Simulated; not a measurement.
# Structure of LiCr₄GaS₈

LiCr₄GaS₈ (space group I4̄m2, No. 119), with a = 6.908 Å and c = 9.416 Å. This is the relaxed structure, by LDA.

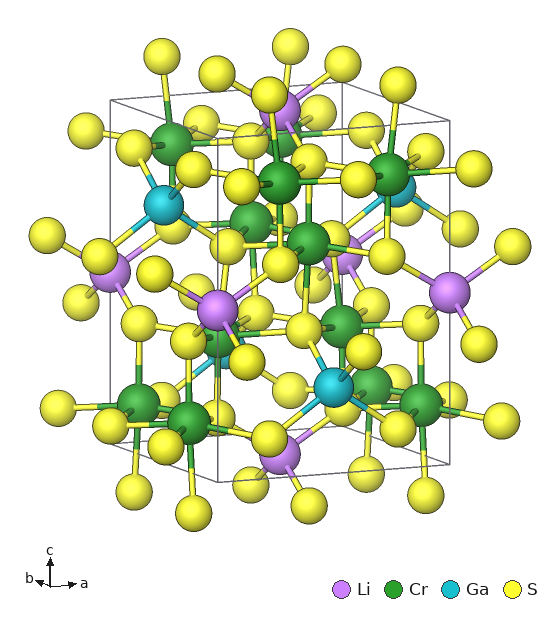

Thin lines mark the conventional cell. Atoms beyond the cell are drawn where they complete the neighbours of those inside.

## Read from the plot

1. How many S atoms surround each Li, and how are they arranged?
2. How many S atoms surround each Cr, and how are they arranged?
3. By how many S atoms is Ga surrounded, and in which shape?

## Answers

1. Four S, at the corners of a distorted tetrahedron, 2.19 Å away.
2. Six S, at the corners of a distorted octahedron, three at 2.24–2.27 Å and three at 2.41–2.44 Å.
3. Four S, at the corners of a tetrahedron, 2.30 Å away.

The run says nothing on whether this crystal structure is the stable one.

Run time: 5.3 min on 4 threads of Intel Xeon 6975P-C (Granite Rapids), shared host (cell relaxation, LDA, spin-polarised, LiCr4GaS8, 14 atoms, k-mesh 6×6×6, cutoff 420 eV).
